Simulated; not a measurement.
# Tl_Ca (0) in a 24-atom cell of CaWO4 (C2/c), part 2 of 2

Aim: the structure, spin and electronic states of Tl_Ca in CaWO4 (C2/c) with charge 0. The model is a cell of 24 host atoms with 1 Ca taken out and 1 Tl put in.

Plane-wave PAW DFT, LDA; relaxation and single points of a defect supercell.

So far: Set-up; Relaxing the atoms, LDA.

### Step 2. Relaxing the atoms, LDA (continued)

Level of this step: plane-wave PAW DFT, LDA; relaxation of all atoms of a defect supercell; PAW set soft_1.

Step by step:

```tsv
step	energy less that of the first step (eV)	largest force component (eV/Å)
1	0.0000	2.9776
2	-0.3701	0.4265
3	-0.4177	0.7113
4	-0.4646	0.1499
5	-0.4686	0.0631
6	-0.4701	0.0307
7	-0.4704	0.0098
```

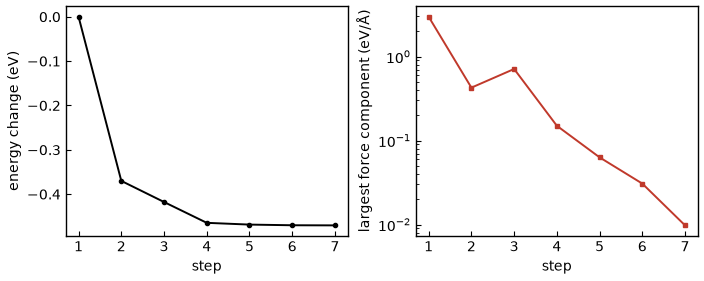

Energy and largest force along the relaxation.

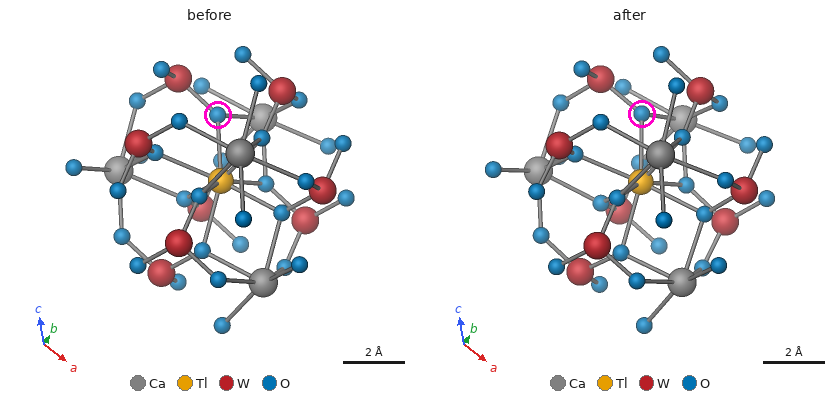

Before and after: the atoms that start within 5 Å of the centre. O20, which moves most, is ringed if it is among them.

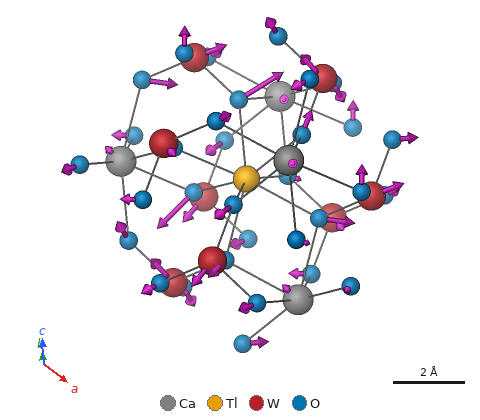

Displacements in the relaxation from the typed sites near the centre, exaggerated, the mean shift taken out; the longest in the cell stands for 0.17 Å.

The atoms that moved most (Å, from the sites as typed, ahead of the random displacement, the mean shift of all atoms taken out):

```tsv
atom	dx	dy	dz	length
O20	0.066	-0.027	0.152	0.168
O7	-0.065	-0.026	-0.151	0.167
W16	0.000	0.125	0.000	0.125
O10	0.082	-0.053	0.047	0.108
O9	-0.082	-0.052	-0.047	0.108
O18	-0.082	-0.001	0.039	0.091
O17	0.082	-0.001	-0.039	0.091
W15	0.037	-0.030	0.074	0.088
```

Final coordinates:

```xyz
24
Lattice="3.5957 -5.5021 -0.0078 3.5957 5.5021 -0.0078 -7.0161 0.0000 7.3854" Properties=species:S:1:pos:R:3 pbc="T T T"
Ca    2.6873   -1.3650    0.9282
Tl    0.9677    1.3861    2.7664
W     2.6844    4.1756    0.8466
W     0.9674   -4.2396    2.7668
O     2.3681   -3.1864    2.4501
O    -0.4333   -3.1866    3.0840
O     1.2361    3.1560    1.0782
O     4.1506    3.2340    0.5538
O    -0.6689   -0.4242    2.3944
O     2.6030   -0.4251    3.1388
O     4.2262    0.4038    1.2171
O     1.1714    0.4049    0.5235
Ca   -0.7526   -1.3649    4.6049
Ca   -2.5408    1.3957    6.4593
W    -0.7496    4.1750    4.6866
W    -2.5409   -4.0679    6.4590
O    -1.0390   -3.1703    6.1110
O    -4.0425   -3.1702    6.8079
O    -2.2159    3.2337    4.9797
O     0.6988    3.1550    4.4559
O    -4.0389   -0.3920    6.1757
O    -1.0428   -0.3919    6.7426
O     0.7628    0.4048    5.0093
O    -2.2921    0.4030    4.3162
```

The largest force component ends at 0.0098 eV/Å, within the tolerance of 0.02 eV/Å. The energy fell by 0.47 eV, counted from the randomly displaced start.

Neighbours of Tl2 at the end:

```tsv
atom	distance (Å)
O6	2.403
O5	2.404
O12	2.457
O23	2.457
O7	2.461
O20	2.461
O10	2.469
O9	2.469
```

### Step 3. Levels and charges at this geometry

Defect states can disperse in a cell of this size, so the energy is taken again at a 2×2×2 shifted mesh, on the relaxed structure. This run also reports how far each state near the gap is spread, and the spin density at the nuclei.

The sampling is now a 2×2×2 shifted mesh.

The input, q0_M1.point/input.yaml:

```yaml
crystal:
  checkpoint: "../q0_M1.relax.run"
  host: checkpoint
basis:
  ecutwfc: 420
  xc_grid: 2
hamiltonian:
  xc: lda
  pseudopotentials: { kind: paw, paw: { folder: soft_1 }, xc_functional: pbe }
kpoints:
  mp_grid: { grid: [2, 2, 2], shift: [0.5, 0.5, 0.5] }
magnetization:
  spin_polarized: true
  initial_magnetization: 1
  spin_locking: { lock_magnetization: hard }
scf:
  occupations: { method: fermi_dirac, width: 0.01 }
  max_iter: 100
output:
  forces: true
  eigenvalues: true
  charged_corrections:
    epsilon: [[4.05, 0.0, -0.09], [0.0, 4.14, 0.0], [-0.09, 0.0, 4.05]]
    static_epsilon: [[16.9, 0.0, -3.92], [0.0, 10.5, 0.0], [-3.92, 0.0, 13.54]]
    defect_position: [0.373765, 0.626235, 0.375]
  eigenstates: { localisation: true }
  populations: true
  efg: {}
  band_densities: [{ bands: [v1, v1] }, { bands: [c1, c1] }]
  write_density: true
  write_potential: true
  volumetric_format: npy
checkpoint:
  write: "../q0_M1.point.run"
  compress: false
  write_wavefunctions: false
  write_every: 100000
```

The run is started by

```bash
$ dft run input.yaml --threads 4 --pin off --max-ram 15073MiB --backend cpu --events-out ev --progress --plain --runs-dir out
```

Numbers of over 12 decimals in the logs are rounded to 6 here.

Output:

```text
[...]
crystal.checkpoint: the structure is that of <dir>, a `relax` run, at its step 7: its result, under lda at a charge of 0 e; 24 atoms read, 1 with a starting moment; this run starts in the magnetic order that was found there; [...]
W, Tl: output.efg is read without spin–orbit coupling, which moves field gradients at and beside such atoms by some per cent and up to a factor of two; PAW files take it under magnetization.noncollinear and magnetization.spin_orbit
[...]
Crystal: 24 atoms, lattice volume = 291.625 Å³
Basis set: ecut = 420 eV, 5693 PW (Γ), exchange–correlation on 90×90×144 points (8 copies of the dense FFT grid, shifted against one another)
Bands: 122, of which v1, the nominal top of the filled ones, is band 98 counted from 1 (97 counted from 0)
Symmetry: 1 space group operations
[...]
k-points: 4 of 8 (time reversal used)
[...]
Starting moments: Σ|m| = 1 μB on 1 of 24 sites
[...]
SCF iter   1: F=—  HF=-65907.995055 eV  |F-HF|=—  |Δ(HF+E_count)|=         —  Δρ=5.24e-2 (↑5.24e-2 ↓5.10e-2)  dr2=6.29e1  dr2_m=6.16e-2  M=1.000 μB ∫|m|=1.030 μB  β_m=0.30  ethr=3.10e-3  ⟨swp⟩=8.8  Hψ=4681  notcnv=0  defer=31
[...]
SCF iter  13: F=-65890.589354 eV  HF=-65890.589354 eV  |F-HF|=1.25e-8  |Δ(HF+E_count)|=   2.00e-8  Δρ=1.23e-6 (↑1.21e-6 ↓1.23e-6)  dr2=1.57e-8  dr2_m=6.04e-12  M=1.000 μB ∫|m|=1.046 μB  ethr=5.13e-11  ⟨swp⟩=15.5  Hψ=7195  notcnv=0
SCF 1 converged in 13 iterations: F = -65890.589354 eV  dr2 = 1.57e-8
[...]
SCF converged after 13 iterations
[...]
Magnetization: 1.0000 μB (98.0000 up, 97.0000 down)
Absolute magnetization: 1.0169 μB (∫|ρ↑−ρ↓|, with the PAW one-centre terms)
[...]
Per-site moments (μB) at R_I (Å): [(0.000147143, 0.967139), (0.214812, 0.991416), (0.010674, 0.728863), [... 21 left out ...]
Free energy (F): -65890.589354 eV
[...]
Internal energy: -65890.589354 eV  (E = F + TS)
E sigma→0 (E₀):  -65890.589354 eV
Fermi energy:    10.213663 (↑ 11.258253, ↓ 9.134714) eV
[...]
--- Forces (eV/Å), atoms counted from 1 ---
  atom   1  Ca    -0.00709717    -0.03029921    -0.02249528
  atom   2  Tl    -0.00095731    -0.08487454     0.00041699
  [... 1 atom left out ...]
  atom   4  W     -0.00049213    -0.08670733     0.00005157
  atom   5  O     -0.17383839     0.24308751     0.05610209
  atom   6  O      0.17554927     0.24304941    -0.05723877
  atom   7  O      0.13823591    -0.19530851     0.07753331
  [... 1 atom left out ...]
  atom   9  O     -0.17384296     0.05069922     0.00829141
  atom  10  O      0.17525751     0.05187779    -0.00908764
  [... 1 atom left out ...]
  atom  12  O     -0.14290633     0.05033790    -0.11456424
  [... 7 atoms left out ...]
  atom  20  O     -0.13844793    -0.19392028    -0.07908494
  [... 2 atoms left out ...]
  atom  23  O      0.14254393     0.05075992     0.11443935
  [... 1 atom left out ...]
  max |Σ_I F_I| component: 2.18e-6 eV/Å
--- PAW observables at the nuclei: V_zz in 10²¹ V/m², potentials from the cell's mean, atoms counted from 1 ---
  [... 2 lines on atoms farther from the defect left out ...]
  atom   2  Tl V_zz =    -3.005916   η = 0.7144   by run symmetry: allowed
            electrostatic potential = -17146.566854 V   contact ρ = 18515061.325849 e/Å³   contact ρ_s (e/Å³): all electrons +278.007015, valence +277.677269
  [... 2 lines on atoms farther from the defect left out ...]
  atom   4  W  V_zz =   -25.268176   η = 0.5499   by run symmetry: allowed
[...]
atom   5  O  V_zz =    +2.723876   η = 0.8621   by run symmetry: allowed
[...]
atom   6  O  V_zz =    +2.726651   η = 0.8619   by run symmetry: allowed
[...]
atom   7  O  V_zz =    +1.942269   η = 0.5564   by run symmetry: allowed
[...]
atom   9  O  V_zz =    +2.057825   η = 0.5743   by run symmetry: allowed
[...]
atom  10  O  V_zz =    +2.061897   η = 0.5755   by run symmetry: allowed
[...]
atom  12  O  V_zz =    -2.810635   η = 0.9096   by run symmetry: allowed
[...]
atom  20  O  V_zz =    +1.938308   η = 0.5545   by run symmetry: allowed
[...]
atom  23  O  V_zz =    -2.808711   η = 0.9103   by run symmetry: allowed
[...]
--- Band table (eV; the first three rows and the last of 8) ---
[...]
[... further k-points left out ...]
--- Löwdin populations: 24 sites ---
  site symbol       q [e]    m [muB]
     0     Ca      8.3144     0.0005
     1     Tl     12.4663     0.4463
  [... 1 atom left out ...]
     3      W     12.2640     0.0430
     4      O      6.6238     0.0459
     5      O      6.6239     0.0460
     6      O      6.6493     0.0349
  [... 1 atom left out ...]
     8      O      6.6680     0.0381
     9      O      6.6679     0.0381
  [... 1 atom left out ...]
    11      O      6.6441     0.0412
  [... 7 atoms left out ...]
    19      O      6.6494     0.0349
  [... 2 atoms left out ...]
    22      O      6.6440     0.0411
  [... 1 atom left out ...]
  spilling = 0.007306 (of n_electrons = 195.000000)
--- Band densities, each state counted as filled ---
  window                                       electrons  max residual (eV)  cut levels
  bands: [v1, v1]                    1.000000 + 1.000000             6.8e-6           0
  bands: [c1, c1]                    1.000000 + 1.000000             1.2e-5           0
```

The job ended after 28 s (4 threads of Arm Neoverse V2, shared host; peak memory 1.1 GiB; 1.8 min of CPU time).

Under LDA at a 2×2×2 shifted mesh the largest force component on this structure is 0.48 eV/Å, so it isn't at rest in these settings.

States next to the filling edge at the first k-point, on the run's own zero (eigenstates.tsv). The participation number counts the atoms that a state is spread over, of 24; bands count from 0.

```tsv
spin	band	energy (eV)	occupation	participation	largest share on	share
down	91	7.680	1.00	16.3	O11	0.09
down	92	7.695	1.00	13.2	O23	0.13
down	93	7.806	1.00	12.9	O8	0.12
down	94	7.885	1.00	13.0	O11	0.13
down	95	7.931	1.00	13.2	O21	0.11
down	96	8.025	1.00	15.6	O17	0.11
down	97	10.455	0.00	6.7	Tl2	0.35
down	98	12.345	0.00	6.5	W4	0.35
down	99	12.490	0.00	11.6	W3	0.16
down	100	12.527	0.00	11.0	W15	0.17
down	101	12.677	0.00	11.0	W16	0.20
up	92	7.648	1.00	13.7	O21	0.11
up	93	7.771	1.00	12.7	O8	0.13
up	94	7.846	1.00	13.3	O11	0.13
up	95	7.889	1.00	13.0	O21	0.12
up	96	7.988	1.00	15.0	O17	0.12
up	97	10.273	1.00	6.8	Tl2	0.34
up	98	12.288	0.00	5.6	W4	0.38
up	99	12.447	0.00	11.0	W16	0.21
up	100	12.493	0.00	8.6	W15	0.22
up	101	12.639	0.00	11.4	W16	0.17
up	102	12.739	0.00	9.3	W16	0.24
```

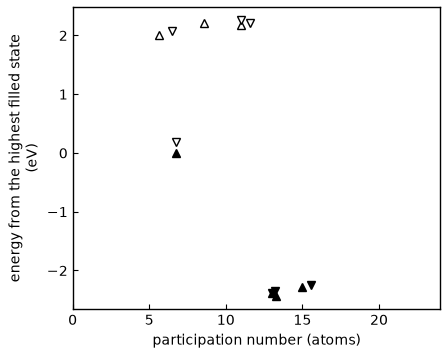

States next to the filling edge at the first k-point: energy against spread. Filled marks are occupied, open marks empty; triangles up and down are the spins.

Valence electrons by atom (Löwdin), nearest atoms first, with the excess over far atoms of the same element, which can also hold differences between inequivalent host sites (the log counts sites from 0):

```tsv
atom	distance from the centre (Å)	electrons	excess
Tl2	0.01	12.466	-
O5	2.40	6.624	-0.115
O6	2.41	6.624	-0.115
O12	2.45	6.644	-0.095
O7	2.46	6.649	-0.090
O20	2.46	6.649	-0.089
O23	2.46	6.644	-0.095
O9	2.47	6.668	-0.071
```

The largest moments in the atoms' spheres: Tl2 0.21, O6 0.04, O5 0.04, O12 0.04, O23 0.04, O9 0.04 μB.

Contact couplings A = (2/3) μ0 ge μB gN μN ρs / (2S h), for each element's most abundant magnetic isotope:

```tsv
atom	isotope	distance from the centre (Å)	contact spin density (e/Å³)	A (MHz)
Tl2	205Tl	0.01	278	108014.0
O6	17O	2.41	0.467	-41.9
O5	17O	2.40	0.466	-41.9
O10	17O	2.47	0.363	-32.6
O9	17O	2.47	0.363	-32.6
O12	17O	2.45	0.361	-32.5
O23	17O	2.46	0.361	-32.4
O7	17O	2.46	0.350	-31.5
O20	17O	2.46	0.350	-31.4
W4	183W	3.60	0.644	18.0
```

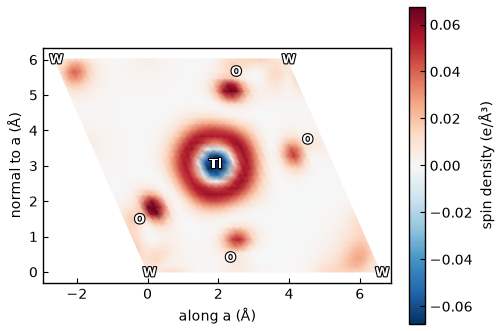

Spin density in the ab plane at fractional z = 0.375, through the centre, with atoms of Tl and W and O within 0.45 Å of it.

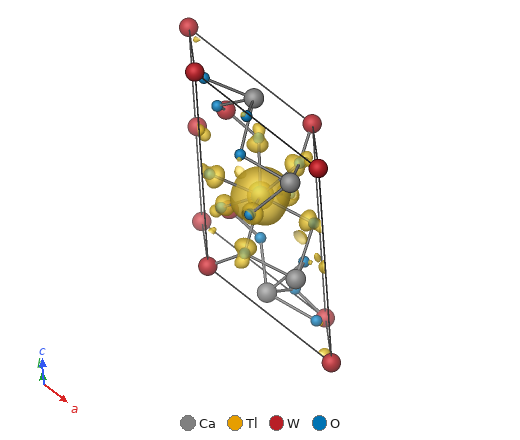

Surfaces of spin density = ±0.025 e/Å³, which hold about 50 % of the integral of its size. The two colours are the two signs. Bonds to atoms that aren't drawn are left out.

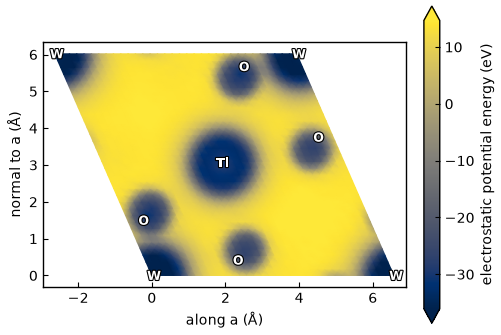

Electrostatic potential energy in the ab plane at fractional z = 0.375, through the centre, with atoms of Tl and W and O within 0.45 Å of it. With pseudopotentials it is smooth inside the atoms' cores, unlike the true potential.

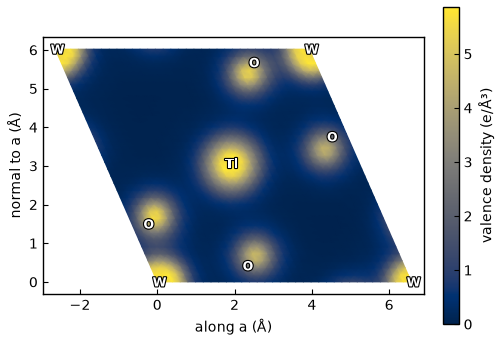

Valence density in the ab plane at fractional z = 0.375, through the centre, with atoms of Tl and W and O within 0.45 Å of it. It is the smooth field of the valence electrons, not physical close to the nuclei.

### Step 4. A series in k-mesh

The input, q0_M1.s0/input.yaml:

```yaml
crystal:
  checkpoint: "../q0_M1.relax.run"
  host: checkpoint
basis:
  ecutwfc: 420
  xc_grid: 2
hamiltonian:
  xc: lda
  pseudopotentials: { kind: paw, paw: { folder: soft_1 }, xc_functional: pbe }
kpoints:
  mp_grid: { grid: [1, 1, 1] }
magnetization:
  spin_polarized: true
  initial_magnetization: 1
  spin_locking: { lock_magnetization: hard }
scf:
  occupations: { method: fixed }
  max_iter: 100
output:
  forces: true
  eigenvalues: true
  charged_corrections:
    epsilon: [[4.05, 0.0, -0.09], [0.0, 4.14, 0.0], [-0.09, 0.0, 4.05]]
    static_epsilon: [[16.9, 0.0, -3.92], [0.0, 10.5, 0.0], [-3.92, 0.0, 13.54]]
    defect_position: [0.373765, 0.626235, 0.375]
checkpoint:
  write: "../q0_M1.s0.run"
  compress: false
  write_wavefunctions: false
  write_every: 100000
```

Single points on the same structure, on Arm Neoverse V2, shared host:

```tsv
setting	threads	energy less the last (eV)	largest force (eV/Å)	SCF cycles	time	peak memory (GiB)
1x1x1 Gamma	4	-0.0396	0.010	13	3.3 s	0.5
1x1x1 quarter point	4	-0.0374	0.740	12	6.7 s	0.64
1x1x1 zone corner	4	0.0072	0.534	12	3.8 s	0.57
2x2x2 Gamma	4	0.0078	0.529	13	19 s	1.2
3x3x3 Gamma	4	0.0000	0.503	13	70 s	1.4
```

### Step 5. Outcome

```
charge                                                                 : 0
total moment                                                           : 1.00 μB, locked in the input
energy gained in the first finished relaxation of this state as set up : 0.47 eV, from the randomly displaced start
largest displacement from the ideal sites                              : 0.17 Å
neighbours of Tl2                                                      : O 2.40, O 2.40, O 2.46, O 2.46, O 2.46, O 2.46, O 2.47, O 2.47 Å
move of Tl2 off its site                                               : 0.01 Å
states at the filling edge                                             : highest filled above lowest empty
largest moment in an atom's sphere                                     : 0.21 μB on Tl2
```

At charge 0 the cell relaxes by 0.47 eV from its start (a figure that depends in part on that start) in its first finished relaxation; after the last one (LDA) atoms stand up to 0.17 Å from the ideal sites. The energy fell by 0.470 eV from the randomly displaced start; against the sites as typed, O20 ends farthest off, by 0.17 Å, once the mean shift is taken out. Under LDA at a 2×2×2 shifted mesh, the highest filled level lies above the lowest empty one, over k-points or spin channels, under a smearing of 0.01 eV. Keep in mind: the images are only 6.6 Å apart; LDA makes the gap too small and tends to spread out bound carriers; spin–orbit coupling, which can matter with heavy atoms, is left out; force components of up to 0.48 eV/Å remain in a run at the final settings.

[Logs are printed without paths, hosts, clocks, repeated set-up lines and the standing remarks that a program may print on its own settings, such as how far it seeks lower states.]

[Hosts, paths, dates, database ids (printed as entryN), source tags and the programs' standing remarks are cut or masked in the printed files.]

[A defect's name tells the site on which it was built; relaxed atoms can leave that site.]

[For some hosts the program warned that the k-mesh of the response run may be too coarse for force constants and the static dielectric constant; such warnings are not shown here.]
